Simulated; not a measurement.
## Single-point calculation of EuCuSn$_{2}$ (part 1 of 2)

The run: single-point calculation of EuCuSn$_{2}$ (Cmcm, 8 atoms in the cell). Method and program: DFT PBE, scalar-relativistic, plane waves, PAW, spin-polarised.

The structure derives from a Materials Project entry. Figures and captions count atoms from 1; the log counts them from 0 in places.

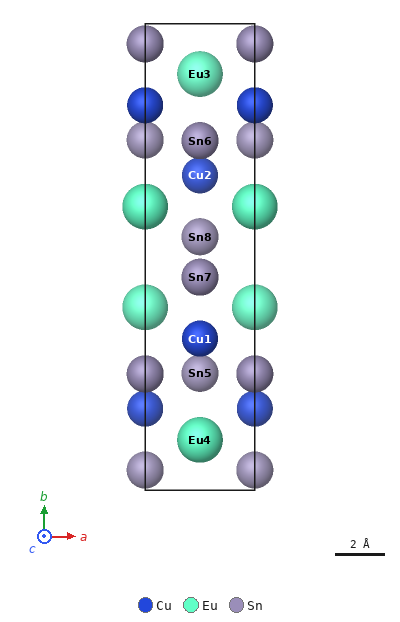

**Figure 1.** The structure as given in the input (spheres-only view of the cell 2 times as large as that of the calculation, set on its symmetry axes, along the c axis; atoms are numbered from 1 in the order of the input). An atom can appear more than once, as a periodic image.

The input:
```yaml
crystal:
  lattice:
    - [2.26578946, -9.64215259, 0.0]
    - [2.26578946, 9.64215259, 0.0]
    - [0.0, 0.0, 4.52500329]
  atoms:
    - { symbol: Cu, position: [0.174887155, 0.825112845, 0.75] }
    - { symbol: Cu, position: [0.825112845, 0.174887155, 0.25] }
    - { symbol: Eu, position: [0.60793767, 0.39206233, 0.25], spin: 7.0 }
    - { symbol: Eu, position: [0.39206233, 0.60793767, 0.75], spin: 7.0 }
    - { symbol: Sn, position: [0.24932, 0.75068, 0.25] }
    - { symbol: Sn, position: [0.75068, 0.24932, 0.75] }
    - { symbol: Sn, position: [0.04332241, 0.95667759, 0.75] }
    - { symbol: Sn, position: [0.95667759, 0.04332241, 0.25] }
basis:
  ecutwfc: 420
kpoints:
  mp_grid: { grid: [4, 4, 4] }
hamiltonian:
  xc: pbe
scf:
  occupations: { method: gaussian, width: 0.1 }
  lower_state_search: "off"
output:
  forces: true
  stress: true
  eigenvalues: true
  populations: true
  hubbard: { sites: [{ species: Eu, l: f }] }
magnetization:
  spin_polarized: true
```

Launched with:
```bash
dft run input.yaml --threads 8 --pin off --max-ram 14336MiB --backend cpu --events-out ev --progress --plain --runs-dir out
```

Output:
```
basis.fft_grid_basis auto: the FFT boxes are laid along the combinations [[1, 1, 0], [0, 1, 0], [0, 0, 1]] of the cell's own vectors, 4.532, 9.905 and 4.525 Å long. The dense box has 32×72×32 points. Along the cell's own vectors, as sized, it would have 72×72×32, 2.25 times as many. Of the 8 symmetry operations that the crystal satisfies within crystal.symmetry.tolerance (time reversal apart; of a slab, those that keep its plane) the dense box along the cell's own vectors carries 8, and the one as laid loses 4 of those. basis.fft_grid_basis: typed keeps the cell's own vectors: state it where this run's energies or levels are differenced outside the engine with another run's, or held beside a run that keeps those vectors.
Eu: projections on atomic orbitals take those of the free atom [Kr 4d10] 4f7 5s2 5p6 5d0 6s2, of charge +0.00 (hamiltonian.pseudopotentials.projection_atoms); the dataset's partial waves leave at most 1.0e-3 of an orbital's norm unspanned inside its sphere
Engine: dft, aarch64-unknown-linux-gnu
Pseudopotentials: kind: paw
Pseudopotential: Cu, paw, valence charge 19, recommended cutoff 420 eV (normal), Cu.paw
Pseudopotential: Eu, paw, valence charge 17, recommended cutoff 420 eV (normal), Eu.paw
Pseudopotential: Sn, paw, valence charge 14, recommended cutoff 420 eV (normal), Sn.paw
Functional definition: PBE
  parameter kappa = 0.804
  parameter beta = 0.06672455060314922
  exchange = pbe_x(kappa = kappa, mu = beta*pi^2/3)
  correlation = pbe_c(beta = beta)
Crystal: 8 atoms, lattice volume = 197.716 Å³
Basis set: ecut = 420 eV, 3865 PW (Γ), FFT grids on a1+a2, a2, a3, exchange–correlation on 64×144×64 points (8 copies of the dense FFT grid, shifted against one another)
Bands: 86, of which v1, the nominal top of the filled ones, is band 64 counted from 1 (63 counted from 0)
Symmetry: 8 space group operations
Space group: Cmcm (ITA 63), of the structure as read, at distance tolerance 5.8e-5 Å
Magnetic group: BNS 63.457 (UNI 555), of the structure as read, at distance tolerance 5.8e-5 Å
k-points: 21 of 64
Non-local potential: Cu, projectors of the file, l = 0: 3, l = 1: 2, l = 2: 3, l = 3: 1
Non-local potential: Eu, projectors of the file, l = 0: 3, l = 1: 2, l = 2: 2, l = 3: 3
Non-local potential: Sn, projectors of the file, l = 0: 2, l = 1: 2, l = 2: 2, l = 3: 2
PAW form: soft (Blöchl's): semilocal exchange-correlation on the pseudo side does not see the compensation charge
PAW one-centre angular grid: Cu, 590 points (default); XC on 64 Gauss nodes
PAW one-centre angular grid: Eu, 590 points (default); XC on 64 Gauss nodes
PAW one-centre angular grid: Sn, 590 points (default); XC on 64 Gauss nodes
Initial density: superposition of atomic densities (chi_scale 0.1, normalization cell)
Starting moments: Σ|m| = 14 μB on 2 of 8 sites
Initial wavefunctions: pseudopotential atomic-orbital guess
Functional: x = pbe(κ = 0.804, μ = 0.2195149727645171), c = pbe(β = 0.06672455060314922)
SCF iter   1: F=—  HF=-54883.712678 eV  |F-HF|=—  |Δ(HF+E_count)|=         —  Δρ=2.27e-1 (↑2.27e-1 ↓1.73e-1)  dr2=6.32e1  dr2_m=5.70e1  M=14.518 μB ∫|m|=15.178 μB  β_m=1.00  ethr=3.10e-3  ⟨swp⟩=6.4  Hψ=13856  notcnv=0  defer=5
preconditioner: auto → Kerker (q_TF=auto, 2.538 Å⁻¹)  [metal: Δε(μ)=0.007 eV  Ē_g=13.702 eV  σ=0.100 eV  W_gap=0.04  n_scr=48 (ndim 8)  ℏωp=27.4 eV  f_vac=0.000  D(μ)=3.87/eV (n_scr^D=18)]
spin=Collinear: Kerker preconditioning applied to the charge; magnetization (m = ρ↑ − ρ↓) channel mixes plain (no charge-response kernel on spin).
SCF iter   2: F=—  HF=-54870.394717 eV  |F-HF|=—  |Δ(HF+E_count)|=    1.33e1  Δρ=4.84e-2 (↑4.84e-2 ↓4.21e-2)  dr2=6.97e0  dr2_m=6.85e-1  M=13.789 μB ∫|m|=14.183 μB  β_m=1.00  ethr=3.10e-3  ⟨swp⟩=3.8  Hψ=9902  notcnv=0  defer=388
SCF iter   3: F=—  HF=-54872.330345 eV  |F-HF|=—  |Δ(HF+E_count)|=    1.94e0  Δρ=2.07e-2 (↑2.07e-2 ↓7.18e-3)  dr2=1.09e0  dr2_m=1.59e-1  M=14.017 μB ∫|m|=14.346 μB  β_m=1.00  ethr=3.10e-3  ⟨swp⟩=2.5  Hψ=7411  notcnv=0  defer=398
SCF iter   4: F=—  HF=-54878.095447 eV  |F-HF|=—  |Δ(HF+E_count)|=    5.77e0  Δρ=3.55e-2 (↑3.55e-2 ↓8.95e-3)  dr2=2.31e0  dr2_m=6.35e-1  M=13.326 μB ∫|m|=13.552 μB  β_m=0.30  ethr=8.55e-4  ⟨swp⟩=3.8  Hψ=7579  notcnv=0  defer=437
SCF iter   5: F=—  HF=-54881.134015 eV  |F-HF|=—  |Δ(HF+E_count)|=    3.04e0  Δρ=7.28e-3 (↑7.28e-3 ↓7.09e-3)  dr2=2.76e-1  dr2_m=9.87e-3  M=13.783 μB ∫|m|=14.039 μB  β_m=1.00  ethr=8.55e-4  ⟨swp⟩=3.2  Hψ=5588  notcnv=0  defer=433
SCF iter   6: F=—  HF=-54882.425643 eV  |F-HF|=—  |Δ(HF+E_count)|=    1.29e0  Δρ=2.71e-2 (↑2.71e-2 ↓8.70e-3)  dr2=2.01e0  dr2_m=2.71e-1  M=13.393 μB ∫|m|=13.619 μB  β_m=0.30  ethr=2.16e-4  ⟨swp⟩=3.1  Hψ=7763  notcnv=0  defer=435
SCF iter   7: F=—  HF=-54883.105140 eV  |F-HF|=—  |Δ(HF+E_count)|=   6.79e-1  Δρ=9.59e-3 (↑9.59e-3 ↓4.94e-3)  dr2=1.99e-1  dr2_m=5.09e-2  M=13.858 μB ∫|m|=14.124 μB  β_m=1.00  ethr=2.16e-4  ⟨swp⟩=3.2  Hψ=6126  notcnv=0  defer=418
SCF iter   8: F=—  HF=-54883.432597 eV  |F-HF|=—  |Δ(HF+E_count)|=   3.27e-1  Δρ=8.02e-3 (↑8.02e-3 ↓1.70e-3)  dr2=1.51e-1  dr2_m=2.26e-2  M=13.885 μB ∫|m|=14.153 μB  β_m=1.00  ethr=1.55e-4  ⟨swp⟩=2.4  Hψ=5434  notcnv=0  defer=417
SCF iter   9: F=—  HF=-54883.614021 eV  |F-HF|=—  |Δ(HF+E_count)|=   1.81e-1  Δρ=1.09e-3 (↑1.03e-3 ↓1.09e-3)  dr2=2.18e-3  dr2_m=1.42e-3  M=13.788 μB ∫|m|=14.044 μB  β_m=0.30  ethr=1.18e-4  ⟨swp⟩=3.1  Hψ=5619  notcnv=0  defer=420
SCF iter  10: F=—  HF=-54883.688367 eV  |F-HF|=—  |Δ(HF+E_count)|=   7.43e-2  Δρ=2.72e-3 (↑2.72e-3 ↓1.26e-3)  dr2=1.21e-2  dr2_m=4.67e-3  M=13.764 μB ∫|m|=14.016 μB  β_m=0.30  ethr=1.70e-6  ⟨swp⟩=2.4  Hψ=6561  notcnv=0  defer=430
Mixer restart at iter 10: flushing history
spin-set hold released at iteration 10 (site moments contracting): the magnetisation degrees of freedom join the quasi-Newton model from the next iteration; the mixer history was flushed
SCF iter  11: F=—  HF=-54883.724512 eV  |F-HF|=—  |Δ(HF+E_count)|=   3.61e-2  Δρ=3.17e-3 (↑3.17e-3 ↓1.10e-3)  dr2=2.85e-2  dr2_m=3.26e-3  M=13.831 μB ∫|m|=14.094 μB  β_m=0.65  ethr=1.70e-6  ⟨swp⟩=2.6  Hψ=6051  notcnv=0  defer=435
SCF iter  12: F=—  HF=-54883.762589 eV  |F-HF|=—  |Δ(HF+E_count)|=   3.81e-2  Δρ=7.88e-3 (↑7.88e-3 ↓7.64e-4)  dr2=1.09e-1  dr2_m=3.15e-2  M=13.702 μB ∫|m|=13.945 μB  β_m=0.52  ethr=1.70e-6  ⟨swp⟩=3.2  Hψ=6613  notcnv=0  defer=445
SCF iter  13: F=—  HF=-54883.759171 eV  |F-HF|=—  |Δ(HF+E_count)|=   3.42e-3  Δρ=7.56e-4 (↑7.18e-4 ↓7.56e-4)  dr2=2.88e-3  dr2_m=7.11e-5  M=13.799 μB ∫|m|=14.057 μB  β_m=0.41  ethr=1.70e-6  ⟨swp⟩=2.7  Hψ=6944  notcnv=0  defer=439
SCF iter  14: F=—  HF=-54883.758702 eV  |F-HF|=—  |Δ(HF+E_count)|=   4.69e-4  Δρ=3.41e-4 (↑3.41e-4 ↓2.51e-4)  dr2=9.61e-5  dr2_m=1.40e-4  M=13.794 μB ∫|m|=14.053 μB  β_m=0.70  ethr=1.70e-6  ⟨swp⟩=2.0  Hψ=4848  notcnv=0  defer=435
SCF iter  15: F=—  HF=-54883.758953 eV  |F-HF|=—  |Δ(HF+E_count)|=   2.51e-4  Δρ=4.81e-4 (↑4.81e-4 ↓1.43e-4)  dr2=4.81e-4  dr2_m=1.15e-4  M=13.790 μB ∫|m|=14.049 μB  β_m=0.70  ethr=7.51e-8  ⟨swp⟩=2.1  Hψ=5661  notcnv=0  defer=435
SCF iter  16: F=—  HF=-54883.758936 eV  |F-HF|=—  |Δ(HF+E_count)|=   1.69e-5  Δρ=2.19e-4 (↑2.19e-4 ↓7.45e-5)  dr2=1.48e-4  dr2_m=1.78e-5  M=13.792 μB ∫|m|=14.052 μB  β_m=0.65  ethr=7.51e-8  ⟨swp⟩=2.0  Hψ=3630  notcnv=0  defer=435
SCF iter  17: F=—  HF=-54883.758924 eV  |F-HF|=—  |Δ(HF+E_count)|=   1.19e-5  Δρ=2.24e-5 (↑2.24e-5 ↓9.15e-6)  dr2=6.82e-6  dr2_m=1.58e-7  M=13.795 μB ∫|m|=14.054 μB  β_m=0.78  ethr=7.51e-8  ⟨swp⟩=2.0  Hψ=3422  notcnv=0  defer=435
SCF iter  18: F=—  HF=-54883.758926 eV  |F-HF|=—  |Δ(HF+E_count)|=   1.82e-6  Δρ=8.17e-6 (↑8.17e-6 ↓5.92e-6)  dr2=1.60e-6  dr2_m=1.42e-8  M=13.795 μB ∫|m|=14.055 μB  β_m=0.83  ethr=5.33e-9  ⟨swp⟩=1.4  Hψ=3272  notcnv=0  defer=435
SCF iter  19: F=—  HF=-54883.758926 eV  |F-HF|=—  |Δ(HF+E_count)|=   2.01e-7  Δρ=1.18e-5 (↑1.18e-5 ↓5.40e-6)  dr2=4.18e-7  dr2_m=5.44e-8  M=13.795 μB ∫|m|=14.055 μB  β_m=0.92  ethr=1.25e-9  ⟨swp⟩=2.0  Hψ=4487  notcnv=0  defer=435
SCF iter  20: F=—  HF=-54883.758926 eV  |F-HF|=—  |Δ(HF+E_count)|=   3.93e-9  Δρ=1.26e-5 (↑1.26e-5 ↓1.32e-6)  dr2=3.42e-7  dr2_m=7.12e-8  M=13.795 μB ∫|m|=14.055 μB  β_m=0.65  ethr=3.27e-10  ⟨swp⟩=2.0  Hψ=5430  notcnv=0  defer=435
SCF iter  21: F=-54883.758926 eV  HF=-54883.758926 eV  |F-HF|=6.14e-8  |Δ(HF+E_count)|=   2.56e-8  Δρ=5.05e-6 (↑5.05e-6 ↓6.33e-7)  dr2=5.49e-8  dr2_m=1.14e-8  M=13.795 μB ∫|m|=14.055 μB  ethr=7.81e-11  ⟨swp⟩=11.2  Hψ=17085  notcnv=0
SCF 1 converged in 21 iterations: F = -54883.758926 eV  dr2 = 5.49e-8
  greatest PAW one-centre occupation: 1.000 electrons in one spin orbital (limit 2), on the Cu atom at site 1 (counted from 0), in its partial waves of l = 0
```

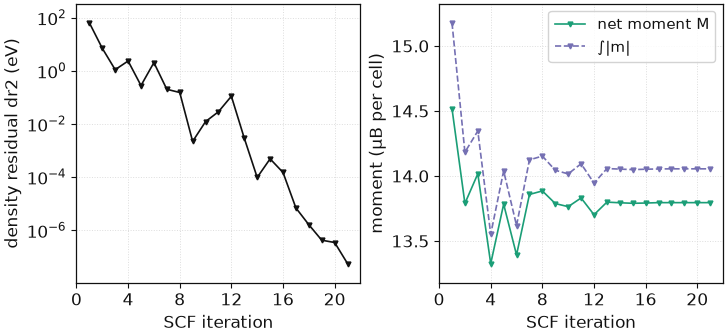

**Figure 2.** Convergence of the self-consistent field: density residual dr2 and magnetic moment against the SCF iteration. The residual falls unevenly and jumps up by a factor of two or more 6 times on the way down. The net moment goes from 14.5 to 13.8 μB per cell.

```
SCF converged after 21 iterations
Magnetization: 13.7951 μB (70.8976 up, 57.1024 down)
Absolute magnetization: 14.0582 μB (∫|ρ↑−ρ↓|, with the PAW one-centre terms)
Spin contamination: 0.0960 ħ² per cell (⟨S²⟩ above its minimum at these occupations)
Per-site moments (μB) at R_I (Å): [(-0.00754860181137961, 1.0465680610724124), (-0.007548601811379799, 1.0465680610724124), (6.797139622938524, 1.4173071450914643), (6.797139622938525, 1.4173071450914643), (-0.014047118056172623, 1.1052572291595484), (-0.014047118056172868, 1.1052572291595484), (-0.010551703207240628, 1.0465680610724124), (-0.010551703207240222, 1.0465680610724124)]
Free energy (F): -54883.758926 eV
Harris-Foulkes:  -54883.758926 eV  (|F-HF|=6.14e-8)
Internal energy: -54883.737477 eV  (E = F + TS)
E sigma→0 (E₀):  -54883.748201 eV
Entropy (-TS):   -0.021449 eV (-2.681 meV/atom)
Fermi energy:    11.800961 eV
--- Per-component energies (eV) ---
  E_band       = -1172.417572
  E_kinetic    = 2056.573118
  E_local      = -19003.750277  (includes V_loc(G=0)·N_el)
  E_nonlocal   = 1593.158429
  E_hartree    = 8992.111935
  E_xc         = -2065.494405
  E_vxc        = -1024.098706  (∫ρ·V_xc dr)
  E_paw        = -32652.036191  (= ΣΔE_a)
  E_vpaw       = -2778.539680  (= ΣTr[D̂ρ^β])
  E_aug_tail   = 0.000551  (compensation charges beyond the density's cutoff)
  E_ewald      = -13804.300638
  E_smearing   = -0.021449  (= −TS)
  E_closure    = -0.000000  (closes the sum)
  Σ components = -54883.758926   (vs F -54883.758926, Δ=0.00e0)
--- Forces (eV/Å), atoms counted from 1 ---
  atom   1  Cu     0.00000000     0.03036844     0.00000000
  atom   2  Cu     0.00000000    -0.03036844     0.00000000
  atom   3  Eu     0.00000000    -0.07731268     0.00000000
  atom   4  Eu     0.00000000     0.07731268     0.00000000
  atom   5  Sn     0.00000000    -0.02308369     0.00000000
  atom   6  Sn     0.00000000     0.02308369     0.00000000
  atom   7  Sn     0.00000000    -0.09298023     0.00000000
  atom   8  Sn     0.00000000     0.09298023     0.00000000
  max |Σ_I F_I| component: 1.39e-17 eV/Å
```

The PBE single point behind this (8 atoms in its input) took 18 s of wall time on 8 threads of Arm Neoverse V1, with a peak memory of 1.3 GiB. The host was shared, and the program was a development build.
